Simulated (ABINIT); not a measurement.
# Li3OBr (Pm-3m): G0W0 with ABINIT, start to end, part 3 of 3

How does a plane-wave GW calculation on Li3OBr (Pm-3m) run from the first input to the gap?

ABINIT 10.8.3; LDA and many-body steps on it, plane waves. Known limits of the many-body steps: not at the basis limit; no spin-orbit coupling; coarse k mesh.

So far. Step 4 (Empty states on the mesh, 2×2×2 mesh, 40 bands): On this mesh the gap is 4.253 eV. Step 5 (Screening, 2×2×2 mesh, 36 bands, screening to 87.1 eV): Local fields lower ε∞ by 10 %. On a Γ-centred mesh this coarse the value itself is usually too large, while a short band sum pulls it down.

**6. Self-energy, 2×2×2 mesh, 36 bands, screening to 87.1 eV**

The self-energy is evaluated for the states that the input lists, and the levels follow from it, in one-shot runs by the linearised quasiparticle equation.

This step: G0W0 on LDA, plane waves, norm-conserving pseudopotentials.

The input, run.abi:

```
acell 3*1.0 Angstrom
rprim 
  3.948643000000 0.000000000000 0.000000000000
  0.000000000000 3.948643000000 0.000000000000
  0.000000000000 0.000000000000 3.948643000000
ntypat 3
znucl 3 35 8
natom 5
typat 1 1 1 2 3
xred 
  0.500000000000 0.000000000000 0.000000000000
  0.000000000000 0.000000000000 0.500000000000
  0.000000000000 0.500000000000 0.000000000000
  0.500000000000 0.500000000000 0.500000000000
  0.000000000000 0.000000000000 0.000000000000
pp_dirpath "pseudos"
pseudos "Li.upf, Br.upf, O.upf"
ecut 36
ngkpt 2 2 2
nshiftk 1
shiftk 0 0 0
kptopt 1
chksymbreak 0
istwfk *1
occopt 1
irdwfk 1
optdriver 4
nband 36
gwcalctyp 0
ecutsigx 36
symsigma 1
nkptgw 2
kptgw 
  0.5000000000 0.5000000000 0.0000000000
  0.0000000000 0.0000000000 0.0000000000
bdgw 
  10 13
  9 14
ecuteps 3.2
irdscr 1
ppmodel 1
indata_prefix "in"
outdata_prefix "out"
tmpdata_prefix "tmp"
```

Run with:

```console
$ OMP_NUM_THREADS=1 mpirun -n 4 abinit run.abi > log
```

Numbers of over 12 decimals in the logs are rounded to 6 here.

What it wrote:

```text
.Version 10.8.3 of ABINIT. v10.8.2 released Aug 2026.

 Symmetries : space group Pm -3 m (#221); Bravais cP (primitive cubic)
[... echo of the input left out ...]
== DATASET  1 ==================================================================
-   mpi_nproc: 4, omp_nthreads: 1 (-1 if OMP is not activated)

--- !DatasetInfo
iteration_state: {dtset: 1, }
dimensions: {natom: 5, nkpt: 4, mband: 36, nsppol: 1, nspinor: 1, nspden: 1, mpw: 4337, }
cutoff_energies: {ecut:  36.0, pawecutdg:  -1.0, }
electrons: {nelect:   2.20000000E+01, charge:   0.00000000E+00, occopt:   1.00000000E+00, tsmear:   1.00000000E-02, }

 SIGMA: Calculation of the GW corrections

 Based on a program developped by R.W. Godby, V. Olevano, G. Onida, and L. Reining.
 Incorporated in ABINIT by V. Olevano, G.-M. Rignanese, and M. Torrent.
.Using double precision arithmetic ; gwpc =  8

[... cell and pseudopotentials left out ...]
--------------------------------------------------------------------------------

 ==== K-mesh for the wavefunctions ====
 Number of points in the irreducible wedge :     4
[... list of points left out ...]
 Together with 48 symmetry operations and time-reversal symmetry
 yields     8 points in the full Brillouin Zone.

 ==== Q-mesh for screening function ====
 Number of points in the irreducible wedge :     4
[... list of points left out ...]
 Together with 48 symmetry operations and time-reversal symmetry
 yields     8 points in the full Brillouin Zone.

 vcoul_init : cutoff-mode = AUXILIARY_FUNCTION
 q-points for optical limit:   1
     1)      0.000010    0.000020    0.000030
 setmesh: FFT mesh size selected  =    45x   45x   45
          total number of points  =        91125

 Number of electrons calculated from density =   22.0000; Expected =   22.0000
 average of density, n =  0.052952
 r_s =    1.6520
 omega_plasma =   22.1971 [eV]

 === KS Band Gaps ===
  >>>> For spin  1
   Minimum direct gap =   4.2527 [eV], located at k-point      :   0.5000  0.5000  0.0000
   Fundamental gap    =   4.2527 [eV], Top of valence bands at :   0.5000  0.5000  0.0000
                                       Bottom of conduction at :   0.5000  0.5000  0.0000
 SIGMA fundamental parameters:
 PLASMON POLE MODEL  1
 number of plane-waves for SigmaX                 4337
 number of plane-waves for SigmaC and W            123
 number of plane-waves for wavefunctions          4337
 number of bands                                    36
 number of independent spin polarizations            1
 number of spinorial components                      1
 number of k-points in IBZ                           4
 number of q-points in IBZ                           4
 number of symmetry operations                      48
 number of k-points in BZ                            8
 number of q-points in BZ                            8
 number of frequencies for dSigma/dE                 9
 frequency step for dSigma/dE [eV]                0.25
 number of omega for Sigma on real axis              0
 max omega for Sigma on real axis  [eV]           0.00
 zcut for avoiding poles [eV]                     0.10

 EPSILON^-1 parameters (SCR file):
 dimension of the eps^-1 matrix on file            123
 dimension of the eps^-1 matrix used               123
 number of plane-waves for wavefunctions          4337
 number of bands                                    36
 number of q-points in IBZ                           4
 number of frequencies                               2
 number of real frequencies                          1
 number of imag frequencies                          1

 matrix elements of self-energy operator (all in [eV])

 Perturbative Calculation

--- !SelfEnergy_ee
iteration_state: {dtset: 1, }
kpoint     : [   0.500,    0.500,    0.000, ]
spin       : 1
KS_gap     :    4.253
QP_gap     :    6.074
Delta_QP_KS:    1.821
data: !SigmaeeData |
     Band     E0 <VxcDFT>   SigX SigC(E0)      Z dSigC/dE  Sig(E)    E-E0       E
       10   1.879 -17.936 -22.847   4.507   0.774  -0.293 -18.249  -0.312   1.567
       11   1.879 -17.936 -22.847   4.507   0.774  -0.293 -18.249  -0.312   1.567
       12   6.132  -8.594  -3.577  -3.221   0.840  -0.191  -7.085   1.509   7.641
       13   7.831 -10.111  -5.108  -3.117   0.836  -0.196  -8.534   1.576   9.407

--- !SelfEnergy_ee
iteration_state: {dtset: 1, }
kpoint     : [   0.000,    0.000,    0.000, ]
spin       : 1
KS_gap     :    4.876
QP_gap     :    6.697
Delta_QP_KS:    1.821
data: !SigmaeeData |
     Band     E0 <VxcDFT>   SigX SigC(E0)      Z dSigC/dE  Sig(E)    E-E0       E
        9   1.464 -16.850 -21.555   4.245   0.780  -0.281 -17.209  -0.359   1.105
       10   1.464 -16.850 -21.555   4.245   0.780  -0.281 -17.209  -0.359   1.105
       11   1.464 -16.850 -21.555   4.245   0.780  -0.281 -17.209  -0.359   1.105
       12   6.340 -10.237  -5.215  -3.267   0.833  -0.200  -8.775   1.462   7.803
       13   8.012  -8.680  -3.736  -3.209   0.837  -0.194  -7.227   1.453   9.465
       14   8.012  -8.680  -3.736  -3.209   0.837  -0.194  -7.227   1.453   9.465

== END DATASET(S) ==============================================================
================================================================================

 -outvars: echo values of variables after computation  --------
           etotal      0.0000000000E+00
            nband          36
             nkpt           4
          spgroup         221
 [... the other variables as echoed above ...]

 Calculation completed.
```

Wall time 3.1 s (4 MPI ranks of Intel Xeon Platinum 8488C (Sapphire Rapids), shared host); peak memory 0.48 GiB; 12 s of CPU time.

This step gave:

* G0W0 gap on the points computed: 6.074 eV
* starting gap on the mesh: 4.253 eV
* k of the valence top: 0.5, 0.5, 0
* k of the conduction bottom: 0.5, 0.5, 0
* Z at the valence top: 0.774
* Z at the conduction bottom: 0.84
* least direct G0W0 gap on the computed points: 6.074 eV

The gap on the mesh goes from 4.25 eV to 6.07 eV, a correction of +1.82 eV.

Limits: finite bands, cutoff and mesh; no spin-orbit coupling; coarse k mesh. v1 is the top filled band, c1 the lowest empty one. Levels before and after the correction, in eV, zero at the valence-band top of each column:

|  | conduction bottom | valence top |
| --- | --- | --- |
| Kohn-Sham | 4.25 | 0.00 |
| G0W0 | 6.07 | 0.00 |

|  | level | energy (eV) |
| --- | --- | --- |
| Kohn-Sham | (0.5 0.5 0) v2-v1 | 0.000 |
| Kohn-Sham | (0.5 0.5 0) c1 | 4.253 |
| Kohn-Sham | (0.5 0.5 0) c2 | 5.952 |
| G0W0 | (0.5 0.5 0) v2-v1 | 0.000 |
| G0W0 | (0.5 0.5 0) c1 | 6.074 |
| G0W0 | (0.5 0.5 0) c2 | 7.840 |

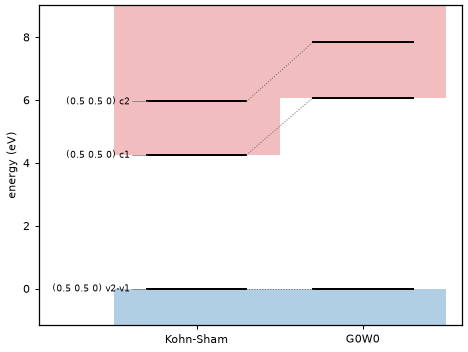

Levels before and after the correction. Shaded: valence and conduction bands.

**7. Where the time went**

Times are wall times on 4 MPI ranks of Intel Xeon Platinum 8488C (Sapphire Rapids), shared host, good to a factor of about two.

| step | time | share | memory (GiB) |
| --- | --- | --- | --- |
| ground state | 13 s | 33 % | 0.37 |
| bands along the symmetry lines | 16 s | 39 % | 0.36 |
| empty states on the mesh | 4.8 s | 12 % | 0.3 |
| screening | 3.4 s | 8 % | 0.53 |
| self-energy | 3.1 s | 8 % | 0.48 |

**8. Results**

```
LDA gap              : 4.25 eV, direct
G0W0 gap on the mesh : 6.07 eV
GW settings          : 2×2×2 mesh, 36 bands, screening to 87.1 eV, Godby-Needs plasmon pole
known limits         : not at the basis limit; no spin-orbit coupling; coarse k mesh
```

**Reading.** G0W0 moves the gap on the mesh from 4.25 eV to 6.07 eV (+1.82 eV), with Z of 0.77 and 0.84 at the edges. Local fields lower the RPA ε∞ on this mesh from 5.01 to 4.49; a Γ-centred mesh this coarse tends to raise both, most where the direct gap is narrow, while a short band sum lowers them. Only 2 of the mesh's irreducible points were corrected, so a valley elsewhere could overtake. Bands and cutoff are finite, so the gap is not at the basis limit. The miss can reach some tenths of an eV and take either sign; the mesh is an error of its own. In the G0W0 run levels were corrected at 2 k points alone, so a gap called «on the mesh» is the least over those, and an edge elsewhere would be missed. The 2×2×2 mesh is coarse for this cell, which bears on the long-range parts of exchange and screening. The many-body steps are scalar-relativistic: spin-orbit coupling is not in them.

[Paths, hosts, dates, memory and timing lines, banners, echoed tables and standing remarks are left out of the program output.]

[Logs are printed without paths, hosts, clocks, repeated set-up lines and the standing remarks that a program may print on its own settings, such as how far it seeks lower states.]

[Runs of the session that timed out or met a known fault of the program may be left out.]

[Hosts, paths, dates, database ids (printed as entryN), source tags and the programs' standing remarks are cut or masked in the printed files.]

[G0W0 gaps are taken among the corrected bands and points alone; a level outside them can change the order at an edge.]

[Where the unnamed code stands beside ABINIT at settings called matched, ABINIT's density can come from a denser mesh and the files from another edition; pairs whose starting gaps differed by over 0.03 eV were left out, so agreement reads better than it is.]
